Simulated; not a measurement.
Run report: LuAs, elastic-constant calculation (part 1 of 2)

- system: LuAs (2 atoms in the cell)
- method: DFT, PBEsol, PAW with the program's default frozen-core files, scalar-relativistic; elastic constants from stresses of strained cells, no spin polarisation

The structure derives from a Materials Project entry. It belongs to a series of runs on one base structure; here: ions clamped, PAW files. Figures and captions count atoms from 1; the log counts them from 0 in places.

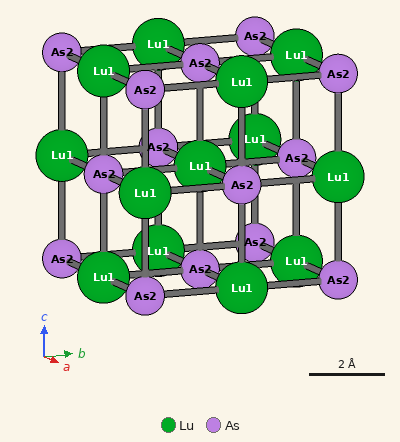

The structure as given in the input (ball-and-stick view of the cell 4 times as large as that of the calculation, set on its symmetry axes, seen slightly off an axis; atoms are numbered from 1 in the order of the input).

### Input
```yaml
crystal:
  lattice:
    - [0.0, 2.80483642366, 2.80483642366]
    - [2.80483642366, 0.0, 2.80483642366]
    - [2.80483642366, 2.80483642366, 0.0]
  atoms:
    - { symbol: Lu, position: [0.5, 0.5, 0.5] }
    - { symbol: As, position: [0.0, 0.0, 0.0] }
kpoints:
  mp_grid: { grid: [12, 12, 12] }
scf:
  occupations: { method: fermi_dirac, width: 0.05 }
hamiltonian:
  xc: pbesol
  pseudopotentials: { kind: paw }
elastic:
  mode: clamped_ion
  stencil: four_point
  amplitude: 0.003
```

Run on 1 thread of Arm Neoverse V1, 24 GiB of memory available, shared host.

Launch command:
```bash
dft run input.yaml --threads 1 --pin off --max-ram 2048MiB --backend cpu --events-out ev --progress --plain --runs-dir out
```

### Log
```
Engine: dft, aarch64-unknown-linux-gnu
Pseudopotentials: kind: paw
Pseudopotential: Lu, paw, valence charge 25, recommended cutoff 420 eV (normal), Lu.paw
Pseudopotential: As, paw, valence charge 15, recommended cutoff 420 eV (normal), As.paw
Functional definition: PBEsol
  exchange = pbesol_x
  correlation = pbesol_c
Crystal: 2 atoms, lattice volume = 44.132 Å³
Basis set: ecut = 420 eV, 869 PW (Γ)
Bands: 24, of which v1, the nominal top of the filled ones, is band 20 counted from 1 (19 counted from 0)
Symmetry: 48 space group operations
Space group: Fm-3m (ITA 225), of the structure as read, at distance tolerance 3.5e-5 Å
k-points: 72 of 1728
Non-local potential: Lu, projectors of the file, l = 0: 3, l = 1: 2, l = 2: 2, l = 3: 3
Non-local potential: As, projectors of the file, l = 0: 2, l = 1: 2, l = 2: 3, l = 3: 1
PAW form: soft (Blöchl's): semilocal exchange-correlation on the pseudo side does not see the compensation charge
PAW frozen core: Lu, regenerated for the run's functional, and the local potential with it (the file was generated under x = pbe(κ = 0.804, μ = 0.2195149727645171), c = pbe(β = 0.06672455060314922))
PAW frozen core: As, regenerated for the run's functional, and the local potential with it (the file was generated under x = pbe(κ = 0.804, μ = 0.2195149727645171), c = pbe(β = 0.06672455060314922))
PAW one-centre angular grid: Lu, 590 points (default); XC on 64 Gauss nodes
PAW one-centre angular grid: As, 590 points (default); XC on 64 Gauss nodes
Initial density: superposition of atomic densities (neutral atoms: chi_scale 0, normalization atom), corrected by the library's trained network
Initial wavefunctions: pseudopotential atomic-orbital guess
Functional: x = pbesol(κ = 0.804, μ = 0.12345679012345678), c = pbesol(β = 0.046)
SCF iter   1: F=—  HF=-19427.446963 eV  |F-HF|=—  |Δ(HF+E_count)|=         —  Δρ=1.73e-3  dr2=1.45e-3  ethr=1.77e-3  ⟨swp⟩=5.2  Hψ=8420  notcnv=0
preconditioner: auto → none  [insulator: Δε(μ)=0.158 eV  Ē_g=12.945 eV  σ=0.050 eV  W_gap=0.55  n_scr=14 (ndim 8)  ℏωp=29.6 eV  f_vac=0.000  D(μ)=0.19/eV (n_scr^D=0)  ε∞_Penn≈6.2]
SCF iter   2: F=—  HF=-19427.444496 eV  |F-HF|=—  |Δ(HF+E_count)|=   2.47e-3  Δρ=8.03e-4  dr2=1.06e-4  ethr=3.63e-6  ⟨swp⟩=3.2  Hψ=5324  notcnv=0
SCF iter   3: F=—  HF=-19427.444455 eV  |F-HF|=—  |Δ(HF+E_count)|=   4.07e-5  Δρ=4.59e-4  dr2=5.13e-5  ethr=2.65e-7  ⟨swp⟩=3.1  Hψ=3962  notcnv=0
SCF iter   4: F=—  HF=-19427.444458 eV  |F-HF|=—  |Δ(HF+E_count)|=   2.93e-6  Δρ=2.34e-4  dr2=1.56e-5  ethr=1.28e-7  ⟨swp⟩=2.7  Hψ=3590  notcnv=0
SCF iter   5: F=—  HF=-19427.444460 eV  |F-HF|=—  |Δ(HF+E_count)|=   2.37e-6  Δρ=5.82e-5  dr2=7.05e-7  ethr=3.89e-8  ⟨swp⟩=2.1  Hψ=2617  notcnv=0
SCF iter   6: F=—  HF=-19427.444461 eV  |F-HF|=—  |Δ(HF+E_count)|=   5.70e-7  Δρ=9.59e-6  dr2=1.84e-8  ethr=1.76e-9  ⟨swp⟩=2.1  Hψ=3156  notcnv=0
SCF iter   7: F=—  HF=-19427.444461 eV  |F-HF|=—  |Δ(HF+E_count)|=   5.01e-9  Δρ=1.92e-6  dr2=6.30e-10  ethr=4.60e-11  ⟨swp⟩=3.0  Hψ=3490  notcnv=0
SCF iter   8: F=—  HF=-19427.444461 eV  |F-HF|=—  |Δ(HF+E_count)|=  2.44e-10  Δρ=5.00e-7  dr2=3.09e-11  ethr=1.57e-12  ⟨swp⟩=2.9  Hψ=3401  notcnv=0
SCF iter   9: F=—  HF=-19427.444461 eV  |F-HF|=—  |Δ(HF+E_count)|=  1.82e-11  Δρ=1.06e-7  dr2=1.50e-12  ethr=7.74e-14 (applied; sched 1.00e-12)  ⟨swp⟩=3.0  Hψ=3460  notcnv=0
SCF iter  10: F=—  HF=-19427.444461 eV  |F-HF|=—  |Δ(HF+E_count)|=    0.00e0  Δρ=9.89e-9  dr2=1.46e-14  ethr=1.00e-12  ⟨swp⟩=5.6  Hψ=10779  notcnv=0
SCF iter  11: F=-19427.444461 eV  HF=-19427.444461 eV  |F-HF|=3.64e-12  |Δ(HF+E_count)|=    0.00e0  Δρ=8.90e-10  dr2=7.64e-17  ethr=1.00e-12  ⟨swp⟩=5.4  Hψ=7317  notcnv=0
SCF 1 converged in 11 iterations: F = -19427.444461 eV  dr2 = 7.64e-17
  greatest PAW one-centre occupation: 0.999 electrons in one spin orbital (limit 2), on the As atom at site 1 (counted from 0), in its partial waves of l = 2
Crystal: 2 atoms, lattice volume = 43.867 Å³
Symmetry: 16 space group operations
k-points: 163 of 1728
Initial density: handed on by an earlier stage of this run
Initial wavefunctions: those handed on with the density
iter 1 solved again at ethr=9.34e-7 eV; its pass at ethr=3.10e-3 eV (dr2=3.74e-4 eV) is discarded
SCF iter   1: F=—  HF=-19427.443528 eV  |F-HF|=—  |Δ(HF+E_count)|=         —  Δρ=7.55e-4  dr2=3.84e-4  ethr=9.34e-7  ⟨swp⟩=3.0  Hψ=26497  notcnv=0
preconditioner: auto → none  [insulator: Δε(μ)=0.151 eV  Ē_g=19.619 eV  σ=0.050 eV  W_gap=0.53  n_scr=14 (ndim 8)  ℏωp=34.6 eV  f_vac=0.000  D(μ)=0.19/eV (n_scr^D=0)  ε∞_Penn≈4.1]
SCF iter   2: F=—  HF=-19427.443377 eV  |F-HF|=—  |Δ(HF+E_count)|=   1.52e-4  Δρ=2.56e-4  dr2=3.15e-5  ethr=9.34e-7  ⟨swp⟩=2.0  Hψ=5707  notcnv=0
SCF iter   3: F=—  HF=-19427.443366 eV  |F-HF|=—  |Δ(HF+E_count)|=   1.10e-5  Δρ=8.28e-5  dr2=4.55e-6  ethr=7.87e-8  ⟨swp⟩=2.4  Hψ=8024  notcnv=0
SCF iter   4: F=—  HF=-19427.443364 eV  |F-HF|=—  |Δ(HF+E_count)|=   2.19e-6  Δρ=4.60e-5  dr2=5.68e-7  ethr=1.14e-8  ⟨swp⟩=3.3  Hψ=9028  notcnv=0
SCF iter   5: F=—  HF=-19427.443364 eV  |F-HF|=—  |Δ(HF+E_count)|=   3.33e-8  Δρ=1.43e-5  dr2=4.36e-8  ethr=1.42e-9  ⟨swp⟩=3.0  Hψ=9000  notcnv=0
SCF iter   6: F=—  HF=-19427.443364 eV  |F-HF|=—  |Δ(HF+E_count)|=   1.47e-9  Δρ=4.32e-6  dr2=3.23e-9  ethr=1.09e-10  ⟨swp⟩=2.4  Hψ=7050  notcnv=0
SCF iter   7: F=—  HF=-19427.443364 eV  |F-HF|=—  |Δ(HF+E_count)|=  7.20e-10  Δρ=7.90e-7  dr2=7.79e-11  ethr=8.07e-12  ⟨swp⟩=2.5  Hψ=7426  notcnv=0
SCF iter   8: F=—  HF=-19427.443364 eV  |F-HF|=—  |Δ(HF+E_count)|=  5.82e-11  Δρ=9.30e-8  dr2=1.71e-12  ethr=1.95e-13 (applied; sched 1.00e-12)  ⟨swp⟩=2.1  Hψ=7176  notcnv=0
SCF iter   9: F=-19427.443364 eV  HF=-19427.443364 eV  |F-HF|=7.28e-12  |Δ(HF+E_count)|=  3.64e-12  Δρ=1.60e-8  dr2=9.49e-14  ethr=1.00e-12  ⟨swp⟩=5.3  Hψ=25040  notcnv=0
SCF 2 converged in 9 iterations: F = -19427.443364 eV  dr2 = 9.49e-14
Crystal: 2 atoms, lattice volume = 44.397 Å³
Basis set: ecut = 420 eV, 893 PW (Γ)
iter 1 solved again at ethr=5.57e-10 eV; its pass at ethr=3.10e-3 eV (dr2=2.23e-7 eV) is discarded
SCF iter   1: F=—  HF=-19427.443428 eV  |F-HF|=—  |Δ(HF+E_count)|=         —  Δρ=3.13e-5  dr2=2.33e-7  ethr=5.57e-10  ⟨swp⟩=4.1  Hψ=27623  notcnv=0
preconditioner: auto → Kerker (q_TF=auto, 2.681 Å⁻¹)  [metal: Δε(μ)=0.145 eV  Ē_g=12.956 eV  σ=0.050 eV  W_gap=0.49  n_scr=14 (ndim 8)  ℏωp=29.5 eV  f_vac=0.000  D(μ)=0.19/eV (n_scr^D=0)]
SCF iter   2: F=—  HF=-19427.443428 eV  |F-HF|=—  |Δ(HF+E_count)|=   1.36e-7  Δρ=1.76e-5  dr2=1.12e-7  ethr=5.57e-10  ⟨swp⟩=2.0  Hψ=5133  notcnv=0
SCF iter   3: F=—  HF=-19427.443428 eV  |F-HF|=—  |Δ(HF+E_count)|=   4.85e-8  Δρ=8.01e-6  dr2=3.01e-8  ethr=2.79e-10  ⟨swp⟩=2.5  Hψ=7270  notcnv=0
SCF iter   4: F=—  HF=-19427.443428 eV  |F-HF|=—  |Δ(HF+E_count)|=   3.45e-8  Δρ=4.60e-6  dr2=2.04e-9  ethr=7.52e-11  ⟨swp⟩=3.0  Hψ=8169  notcnv=0
SCF iter   5: F=—  HF=-19427.443428 eV  |F-HF|=—  |Δ(HF+E_count)|=   6.02e-9  Δρ=1.34e-6  dr2=3.73e-10  ethr=5.09e-12  ⟨swp⟩=2.5  Hψ=7421  notcnv=0
SCF iter   6: F=—  HF=-19427.443428 eV  |F-HF|=—  |Δ(HF+E_count)|=  1.60e-10  Δρ=3.88e-7  dr2=3.85e-11  ethr=9.32e-13 (applied; sched 1.00e-12)  ⟨swp⟩=2.2  Hψ=6261  notcnv=0
SCF iter   7: F=—  HF=-19427.443428 eV  |F-HF|=—  |Δ(HF+E_count)|=  1.09e-11  Δρ=9.42e-8  dr2=4.00e-12  ethr=9.64e-14 (applied; sched 1.00e-12)  ⟨swp⟩=2.3  Hψ=7195  notcnv=0
SCF iter   8: F=—  HF=-19427.443428 eV  |F-HF|=—  |Δ(HF+E_count)|=  3.64e-12  Δρ=4.92e-8  dr2=8.98e-13  ethr=1.00e-14 (applied; sched 1.00e-12)  ⟨swp⟩=2.7  Hψ=7366  notcnv=0
SCF iter   9: F=—  HF=-19427.443428 eV  |F-HF|=—  |Δ(HF+E_count)|=  3.64e-12  Δρ=1.94e-8  dr2=8.47e-14  ethr=1.00e-12  ⟨swp⟩=5.4  Hψ=23588  notcnv=0
SCF iter  10: F=-19427.443428 eV  HF=-19427.443428 eV  |F-HF|=0.00e0  |Δ(HF+E_count)|=  3.64e-12  Δρ=4.31e-9  dr2=4.73e-15  ethr=1.00e-12  ⟨swp⟩=5.7  Hψ=17987  notcnv=0
SCF 3 converged in 10 iterations: F = -19427.443428 eV  dr2 = 4.73e-15
Crystal: 2 atoms, lattice volume = 44.264 Å³
Basis set: ecut = 420 eV, 885 PW (Γ)
SCF iter   1: F=—  HF=-19427.444198 eV  |F-HF|=—  |Δ(HF+E_count)|=         —  Δρ=1.30e-5  dr2=1.53e-9  ethr=1.00e-12  ⟨swp⟩=13.4  Hψ=37307  notcnv=0
preconditioner: auto → none  [insulator: Δε(μ)=0.152 eV  Ē_g=12.961 eV  σ=0.050 eV  W_gap=0.52  n_scr=14 (ndim 8)  ℏωp=29.5 eV  f_vac=0.000  D(μ)=0.19/eV (n_scr^D=0)  ε∞_Penn≈6.2]
SCF iter   2: F=—  HF=-19427.444198 eV  |F-HF|=—  |Δ(HF+E_count)|=   5.44e-8  Δρ=6.48e-6  dr2=3.89e-10  ethr=1.00e-12  ⟨swp⟩=2.0  Hψ=6341  notcnv=0
SCF iter   3: F=—  HF=-19427.444198 eV  |F-HF|=—  |Δ(HF+E_count)|=   1.82e-8  Δρ=4.87e-7  dr2=5.45e-11  ethr=9.73e-13 (applied; sched 1.00e-12)  ⟨swp⟩=2.5  Hψ=7689  notcnv=0
SCF iter   4: F=—  HF=-19427.444198 eV  |F-HF|=—  |Δ(HF+E_count)|=  3.64e-11  Δρ=4.42e-8  dr2=2.97e-13  ethr=1.36e-13 (applied; sched 1.00e-12)  ⟨swp⟩=3.0  Hψ=8717  notcnv=0
SCF iter   5: F=-19427.444198 eV  HF=-19427.444198 eV  |F-HF|=7.28e-12  |Δ(HF+E_count)|=    0.00e0  Δρ=8.99e-9  dr2=1.77e-14  ethr=1.00e-12  ⟨swp⟩=6.7  Hψ=21486  notcnv=0
SCF 4 converged in 5 iterations: F = -19427.444198 eV  dr2 = 1.77e-14
Crystal: 2 atoms, lattice volume = 44.000 Å³
SCF iter   1: F=—  HF=-19427.444189 eV  |F-HF|=—  |Δ(HF+E_count)|=         —  Δρ=1.89e-7  dr2=2.87e-12  ethr=1.00e-12  ⟨swp⟩=13.4  Hψ=37800  notcnv=0
preconditioner: auto → none  [insulator: Δε(μ)=0.152 eV  Ē_g=12.969 eV  σ=0.050 eV  W_gap=0.53  n_scr=14 (ndim 8)  ℏωp=29.6 eV  f_vac=0.000  D(μ)=0.19/eV (n_scr^D=0)  ε∞_Penn≈6.2]
SCF iter   2: F=—  HF=-19427.444189 eV  |F-HF|=—  |Δ(HF+E_count)|=  1.09e-11  Δρ=9.17e-8  dr2=4.49e-13  ethr=7.17e-15 (applied; sched 1.00e-12)  ⟨swp⟩=2.7  Hψ=9890  notcnv=0
SCF iter   3: F=—  HF=-19427.444189 eV  |F-HF|=—  |Δ(HF+E_count)|=  3.64e-12  Δρ=1.60e-8  dr2=2.88e-14  ethr=1.00e-12  ⟨swp⟩=6.3  Hψ=20654  notcnv=0
SCF iter   4: F=-19427.444189 eV  HF=-19427.444189 eV  |F-HF|=3.64e-12  |Δ(HF+E_count)|=  3.64e-12  Δρ=9.14e-9  dr2=1.23e-14  ethr=1.00e-12  ⟨swp⟩=5.8  Hψ=18394  notcnv=0
SCF 5 converged in 4 iterations: F = -19427.444189 eV  dr2 = 1.23e-14
Basis set: ecut = 420 eV, 881 PW (Γ)
Symmetry: 8 space group operations
k-points: 280 of 1728
iter 1 solved again at ethr=6.90e-8 eV; its pass at ethr=3.10e-3 eV (dr2=2.76e-5 eV) is discarded
```

The PBEsol elastic-constant run behind this (2 atoms in its input) took 2.1 min on one thread of Arm Neoverse V1. The machine was shared, and the program was a development build.
